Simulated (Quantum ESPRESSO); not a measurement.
# Tuning a hybrid functional on InAs

How does the gap of InAs depend on the share of exact exchange in a hybrid functional?

Calculated with Quantum ESPRESSO 7.5; DFT PBE, scalar-relativistic, plane waves, PseudoDojo norm-conserving pseudopotentials, table sr-pbe-0.4.1-standard, in the first sound run; inputs show where later runs differ.

The database entry behind the starting cell differs from later determinations by our own check (about 0.4 % short), so it need not match the best structure at ambient conditions.

## Step 1: Starting point

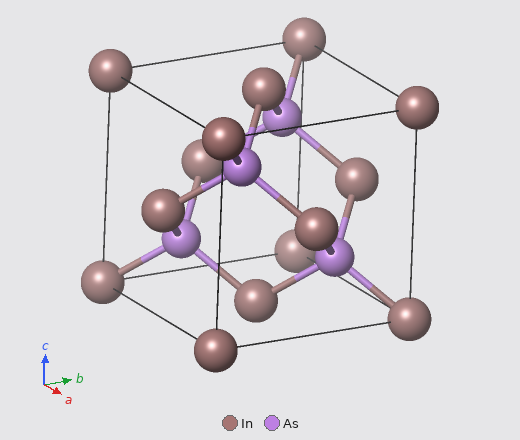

Start, viewed slightly off an axis; indium brown, arsenic purple. This picture shows the conventional cell, with its axes. Bonds to atoms that aren't drawn are left out. Some periodic images of atoms are drawn too.

## Step 2: Ground state

The semilocal ground state, on a finer mesh, as the point of departure.

Contents of scf.in:

```
 &control
    calculation='scf',
    prefix='x',
    outdir='./tmp',
    pseudo_dir='./pseudo',
    tprnfor=.true.,
    tstress=.true.,
 /
 &system
    ibrav=0,
    nat=2,
    ntyp=2,
    ecutwfc=84.0,
    occupations='smearing',
    smearing='mv',
    degauss=0.02,
 /
 &electrons
    conv_thr=1.0d-12,
    mixing_beta=0.7,
    electron_maxstep=100,
 /
ATOMIC_SPECIES
 In    114.8180  In.upf
 As     74.9216  As.upf
CELL_PARAMETERS angstrom
     0.000000000    3.018000000    3.018000000
     3.018000000    0.000000000    3.018000000
     3.018000000    3.018000000    0.000000000
ATOMIC_POSITIONS crystal
 In     0.000000000   0.000000000   0.000000000
 As     0.750000000   0.750000000   0.750000000
K_POINTS automatic
 10 10 10 0 0 0
```

Run with:

```console
OMP_NUM_THREADS=1 mpirun -n 4 pw.x -nk 4 -in scf.in > scf.out
```

Output:

```text
Program PWSCF v.7.5

     This program is part of the open-source Quantum ESPRESSO suite
     for quantum simulation of materials; please cite
         "P. Giannozzi et al., J. Phys.:Condens. Matter 21 395502 (2009);
         "P. Giannozzi et al., J. Phys.:Condens. Matter 29 465901 (2017);
         "P. Giannozzi et al., J. Chem. Phys. 152 154105 (2020);
     in publications or presentations arising from this work. More details at

     Message from routine setup:
     using ibrav=0 with symmetry is DISCOURAGED, use correct ibrav instead

     G-vector sticks info
     --------------------
     sticks:   dense  smooth     PW     G-vecs:    dense   smooth      PW
     Sum        1507    1507    433                38709    38709    5985

     Using Slab Decomposition

     bravais-lattice index     =            0
     lattice parameter (alat)  =       8.0655  a.u.
     unit-cell volume          =     371.0089 (a.u.)^3
     number of atoms/cell      =            2
     number of atomic types    =            2
     number of electrons       =        28.00
     number of Kohn-Sham states=           18
     kinetic-energy cutoff     =      84.0000  Ry
     charge density cutoff     =     336.0000  Ry
     scf convergence threshold =      1.0E-12
     mixing beta               =       0.7000
     number of iterations used =            8  plain     mixing
     Exchange-correlation= PBE
                           (   1   4   3   4   0   0   0)

     celldm(1)=   8.065534  celldm(2)=   0.000000  celldm(3)=   0.000000
     celldm(4)=   0.000000  celldm(5)=   0.000000  celldm(6)=   0.000000

     crystal axes: (cart. coord. in units of alat)
               a(1) = (   0.000000   0.707107   0.707107 )
               a(2) = (   0.707107   0.000000   0.707107 )
               a(3) = (   0.707107   0.707107   0.000000 )

     reciprocal axes: (cart. coord. in units 2 pi/alat)
               b(1) = ( -0.707107  0.707107  0.707107 )
               b(2) = (  0.707107 -0.707107  0.707107 )
               b(3) = (  0.707107  0.707107 -0.707107 )

     PseudoPot. # 1 for In read from file:
     ./pseudo/In.upf
     Pseudo is Norm-conserving + core correction, Zval = 13.0
     Using radial grid of 1964 points,  6 beta functions with:
                l(1) =   0
                l(2) =   0
                l(3) =   1
                l(4) =   1
                l(5) =   2
                l(6) =   2

     PseudoPot. # 2 for As read from file:
     ./pseudo/As.upf
     Pseudo is Norm-conserving + core correction, Zval = 15.0
     Using radial grid of 1358 points,  6 beta functions with:
                l(1) =   0
                l(2) =   0
                l(3) =   1
                l(4) =   1
                l(5) =   2
                l(6) =   2

     atomic species   valence    mass     pseudopotential
     In               13.00   114.81800     In( 1.00)
     As               15.00    74.92160     As( 1.00)

     24 Sym. Ops. (no inversion) found

   Cartesian axes

     site n.     atom                  positions (alat units)
         1        In     tau(   1) = (   0.0000000   0.0000000   0.0000000  )
         2        As     tau(   2) = (   1.0606602   1.0606602   1.0606602  )

     number of k points=    47  Marzari-Vanderbilt smearing, width (Ry)=  0.0200
                       cart. coord. in units 2pi/alat
        k(    1) = (   0.0000000   0.0000000   0.0000000), wk =   0.0020000
        k(    2) = (   0.0707107   0.0707107  -0.0707107), wk =   0.0160000
        k(    3) = (   0.1414214   0.1414214  -0.1414214), wk =   0.0160000
        k(    4) = (   0.2121320   0.2121320  -0.2121320), wk =   0.0160000
        k(    5) = (   0.2828427   0.2828427  -0.2828427), wk =   0.0160000
        k(    6) = (  -0.3535534  -0.3535534   0.3535534), wk =   0.0080000
        k(    7) = (   0.1414214  -0.0000000   0.0000000), wk =   0.0120000
        k(    8) = (   0.2121320   0.0707107  -0.0707107), wk =   0.0480000
        k(    9) = (   0.2828427   0.1414214  -0.1414214), wk =   0.0480000
        k(   10) = (   0.3535534   0.2121320  -0.2121320), wk =   0.0480000
        k(   11) = (  -0.2828427  -0.4242641   0.4242641), wk =   0.0480000
        k(   12) = (  -0.2121320  -0.3535534   0.3535534), wk =   0.0480000
        k(   13) = (  -0.1414214  -0.2828427   0.2828427), wk =   0.0480000
        k(   14) = (  -0.0707107  -0.2121320   0.2121320), wk =   0.0480000
        k(   15) = (   0.0000000  -0.1414214   0.1414214), wk =   0.0240000
        k(   16) = (   0.2828427  -0.0000000   0.0000000), wk =   0.0120000
[...]
k(   40) = (   0.0000000  -0.2828427   0.4242641), wk =   0.0480000
        k(   41) = (  -0.1414214  -0.5656854   0.7071068), wk =   0.0480000
        k(   42) = (  -0.0707107  -0.4949747   0.6363961), wk =   0.0960000
        k(   43) = (   0.0000000  -0.4242641   0.5656854), wk =   0.0480000
        k(   44) = (  -0.7071068   0.1414214   0.0000000), wk =   0.0240000
        k(   45) = (  -0.1414214  -0.4242641   0.7071068), wk =   0.0480000
        k(   46) = (  -0.0707107  -0.3535534   0.6363961), wk =   0.0480000
        k(   47) = (  -0.7071068   0.2828427   0.0000000), wk =   0.0240000

     Dense  grid:    38709 G-vectors     FFT dimensions: (  48,  48,  48)

     Initial potential from superposition of free atoms

     starting charge      27.9959, renormalised to      28.0000
     Starting wfcs are   18 randomized atomic wfcs

     per-process dynamical memory:    44.2 Mb

     Self-consistent Calculation

     iteration #  1     ecut=    84.00 Ry     beta= 0.70
     Davidson diagonalization with overlap
     ethr =  1.00E-02,  avg # of iterations =  4.4

     Threshold (ethr) on eigenvalues was too large:
     Diagonalizing with lowered threshold

     Davidson diagonalization with overlap
     ethr =  2.47E-04,  avg # of iterations =  2.4

     WARNING: integrated charge=    28.00150668, expected=    28.00000000

     total energy              =    -345.04854497 Ry
     estimated scf accuracy    <       0.06962065 Ry

     iteration #  2     ecut=    84.00 Ry     beta= 0.70
     Davidson diagonalization with overlap
     ethr =  2.49E-04,  avg # of iterations =  2.1

     WARNING: integrated charge=    28.00265592, expected=    28.00000000

     total energy              =    -345.06374064 Ry
     estimated scf accuracy    <       0.01724618 Ry

     iteration #  3     ecut=    84.00 Ry     beta= 0.70
     Davidson diagonalization with overlap
     ethr =  6.16E-05,  avg # of iterations =  2.1

     WARNING: integrated charge=    28.00269193, expected=    28.00000000

[...]
WARNING: integrated charge=    28.00264480, expected=    28.00000000

     total energy              =    -345.06856800 Ry
     estimated scf accuracy    <          1.6E-11 Ry

     iteration # 10     ecut=    84.00 Ry     beta= 0.70
     Davidson diagonalization with overlap
     ethr =  1.00E-13,  avg # of iterations =  2.0

     End of self-consistent calculation

          k = 0.0000 0.0000 0.0000 (  4909 PWs)   bands (ev):

   -26.8780 -26.8780 -26.8780 -26.8694 -26.8694  -6.2751  -6.2751  -6.2751
    -6.1496  -6.1496  -3.7269   8.0018   8.1722   8.1722   8.1722  12.0936
    12.0936  12.0936

          k = 0.0707 0.0707-0.0707 (  4843 PWs)   bands (ev):

   -26.8780 -26.8779 -26.8779 -26.8694 -26.8694  -6.2884  -6.2712  -6.2712
    -6.1497  -6.1497  -3.6223   6.6639   8.0430   8.0430   9.1403  12.1627
    12.2841  12.2841

          k = 0.1414 0.1414-0.1414 (  4804 PWs)   bands (ev):

   -26.8780 -26.8779 -26.8779 -26.8694 -26.8694  -6.3213  -6.2617  -6.2617
    -6.1493  -6.1493  -3.3252   5.1739   7.7527   7.7527   9.4714  12.6655
    12.6655  12.8101

          k = 0.2121 0.2121-0.2121 (  4828 PWs)   bands (ev):

   -26.8780 -26.8778 -26.8778 -26.8694 -26.8694  -6.3593  -6.2517  -6.2517
    -6.1469  -6.1469  -2.8922   3.8119   7.4570   7.4570   9.3552  12.8872
    12.8872  13.9735

          k = 0.2828 0.2828-0.2828 (  4814 PWs)   bands (ev):

   -26.8780 -26.8777 -26.8777 -26.8693 -26.8693  -6.3882  -6.2453  -6.2453
    -6.1432  -6.1432  -2.4518   2.7874   7.2513   7.2513   9.2017  12.8899
    12.8899  14.8897

          k =-0.3536-0.3536 0.3536 (  4850 PWs)   bands (ev):

   -26.8780 -26.8777 -26.8777 -26.8693 -26.8693  -6.3989  -6.2433  -6.2433
    -6.1413  -6.1413  -2.2474   2.3841   7.1786   7.1786   9.1425  12.8619
    12.8619  15.0608

          k = 0.1414-0.0000 0.0000 (  4817 PWs)   bands (ev):

   -26.8780 -26.8779 -26.8779 -26.8695 -26.8694  -6.2969  -6.2675  -6.2675
    -6.1525  -6.1475  -3.5876   6.5857   7.8068   7.8068   9.5785  11.6125
    12.6096  12.6096

          k = 0.2121 0.0707-0.0707 (  4833 PWs)   bands (ev):

   -26.8780 -26.8779 -26.8778 -26.8695 -26.8694  -6.3238  -6.2596  -6.2578
    -6.1550  -6.1454  -3.3549   5.4855   7.4673   7.5134  10.0996  11.5633
    13.1073  13.1248

          k = 0.2828 0.1414-0.1414 (  4813 PWs)   bands (ev):

[...]
13.4117  13.5790

          k = 0.3536 0.2121-0.2121 (  4823 PWs)   bands (ev):

[...]
13.3821  14.3584

          k =-0.2828-0.4243 0.4243 (  4825 PWs)   bands (ev):

[...]
13.2205  15.1982

          k =-0.2121-0.3536 0.3536 (  4822 PWs)   bands (ev):

[...]
13.0848  15.1062

          k =-0.1414-0.2828 0.2828 (  4817 PWs)   bands (ev):

[...]
12.9548  14.1188

          k =-0.0707-0.2121 0.2121 (  4814 PWs)   bands (ev):

[...]
12.6907  13.4113

          k = 0.0000-0.1414 0.1414 (  4823 PWs)   bands (ev):

[...]
12.3542  12.9932

          k = 0.2828-0.0000 0.0000 (  4829 PWs)   bands (ev):

[...]
13.7772  13.7772

          k = 0.3536 0.0707-0.0707 (  4831 PWs)   bands (ev):

[...]
k = 0.4243 0.1414-0.1414 (  4807 PWs)   bands (ev):

[...]
k =-0.2121-0.4950 0.4950 (  4829 PWs)   bands (ev):

[...]
k =-0.1414-0.4243 0.4243 (  4829 PWs)   bands (ev):

[...]
k =-0.0707-0.3536 0.3536 (  4816 PWs)   bands (ev):

[...]
k = 0.0000-0.2828 0.2828 (  4796 PWs)   bands (ev):

[...]
k = 0.4243 0.0000-0.0000 (  4821 PWs)   bands (ev):

[...]
k = 0.4950 0.0707-0.0707 (  4822 PWs)   bands (ev):

[...]
k =-0.1414-0.5657 0.5657 (  4828 PWs)   bands (ev):

[...]
k =-0.0707-0.4950 0.4950 (  4831 PWs)   bands (ev):

[...]
k =-0.0000-0.4243 0.4243 (  4828 PWs)   bands (ev):

[...]
k = 0.5657-0.0000 0.0000 (  4820 PWs)   bands (ev):

[...]
k =-0.0707-0.6364 0.6364 (  4834 PWs)   bands (ev):

[...]
k = 0.0000-0.5657 0.5657 (  4832 PWs)   bands (ev):

[...]
k =-0.7071 0.0000 0.0000 (  4800 PWs)   bands (ev):

[...]
k = 0.2828 0.1414 0.0000 (  4821 PWs)   bands (ev):

[...]
k = 0.3536 0.2121-0.0707 (  4817 PWs)   bands (ev):

[...]
k =-0.2828-0.4243 0.5657 (  4825 PWs)   bands (ev):

[...]
k =-0.2121-0.3536 0.4950 (  4832 PWs)   bands (ev):

[...]
k = 0.4243 0.1414-0.0000 (  4805 PWs)   bands (ev):

[...]
k =-0.2121-0.4950 0.6364 (  4821 PWs)   bands (ev):

[...]
k =-0.1414-0.4243 0.5657 (  4814 PWs)   bands (ev):

[...]
k =-0.0707-0.3536 0.4950 (  4835 PWs)   bands (ev):

[...]
k = 0.0000-0.2828 0.4243 (  4822 PWs)   bands (ev):

[...]
13.0466  14.7973

          k =-0.1414-0.5657 0.7071 (  4829 PWs)   bands (ev):

[...]
14.8245  16.5731

          k =-0.0707-0.4950 0.6364 (  4825 PWs)   bands (ev):

[...]
14.5295  15.9010

          k = 0.0000-0.4243 0.5657 (  4822 PWs)   bands (ev):

[...]
14.0808  15.0515

          k =-0.7071 0.1414 0.0000 (  4824 PWs)   bands (ev):

   -26.8783 -26.8775 -26.8774 -26.8695 -26.8690  -6.4509  -6.2026  -6.1972
    -6.1796  -6.1308  -1.6848   2.3616   5.5969   5.6187  10.3381  10.8112
    16.0887  16.2828

          k =-0.1414-0.4243 0.7071 (  4852 PWs)   bands (ev):

   -26.8780 -26.8778 -26.8775 -26.8694 -26.8691  -6.4279  -6.2258  -6.2066
    -6.1652  -6.1397  -1.8466   2.6368   5.1194   5.9084  11.8928  11.9963
    13.1455  15.8196

          k =-0.0707-0.3536 0.6364 (  4822 PWs)   bands (ev):

   -26.8779 -26.8779 -26.8775 -26.8694 -26.8691  -6.4310  -6.2262  -6.2035
    -6.1634  -6.1419  -1.7201   2.5048   4.9989   5.7156  11.9490  12.5036
    13.3981  14.7667

          k =-0.7071 0.2828 0.0000 (  4822 PWs)   bands (ev):

   -26.8780 -26.8777 -26.8774 -26.8694 -26.8691  -6.4374  -6.2208  -6.2000
    -6.1675  -6.1393  -1.6556   2.4443   5.2551   5.3283  11.8178  12.0573
    13.9403  14.6773

     the Fermi energy is     8.7895 ev

     WARNING: integrated charge=    28.00264481, expected=    28.00000000

!    total energy              =    -345.06856801 Ry
     estimated scf accuracy    <          3.6E-13 Ry
     smearing contrib. (-TS)   =       0.00001069 Ry
     internal energy E=F+TS    =    -345.06857870 Ry

     The total energy is F=E-TS. E is the sum of the following terms:
     one-electron contribution =    -176.19869138 Ry
     hartree contribution      =     104.58161432 Ry
     xc contribution           =     -87.66167123 Ry
     ewald contribution        =    -185.78983041 Ry

     convergence has been achieved in  10 iterations

     Forces acting on atoms (cartesian axes, Ry/au):

     atom    1 type  1   force =     0.00000000    0.00000000   -0.00000000
     atom    2 type  2   force =     0.00000000   -0.00000000    0.00000000

     Total force =     0.000000     Total SCF correction =     0.000000

     Computing stress (Cartesian axis) and pressure

          total   stress  (Ry/bohr**3)                   (kbar)     P=       44.53
   0.00030269  -0.00000000  -0.00000000           44.53       -0.00       -0.00
  -0.00000000   0.00030269  -0.00000000           -0.00       44.53       -0.00
  -0.00000000  -0.00000000   0.00030269           -0.00       -0.00       44.53

     Writing all to output data dir ./tmp/x.save/ :
     XML data file, charge density, pseudopotentials, collected wavefunctions

   JOB DONE.
```

Elapsed: 21 s, on 4 MPI ranks of Arm Neoverse V1, shared host; peak memory 0.1 GiB.

Numbers from this step:

* free energy: -4694.8970 eV
* energy per atom: -2347.4485 eV
* volume per atom: 27.49 Å³
* pressure: 4.453 GPa
* gap on the ground-state mesh: 0 eV

The run ends at a pressure of 4.45 GPa.

(Continued in part 2 of 3.)

[Launcher and loader lines and one remark on files are left out of these logs.]

[Logs are printed without paths, hosts, clocks, repeated set-up lines and the standing remarks that a program may print on its own settings, such as how far it seeks lower states.]

[Hosts, paths, dates, database ids (printed as entryN), source tags and the programs' standing remarks are cut or masked in the printed files.]
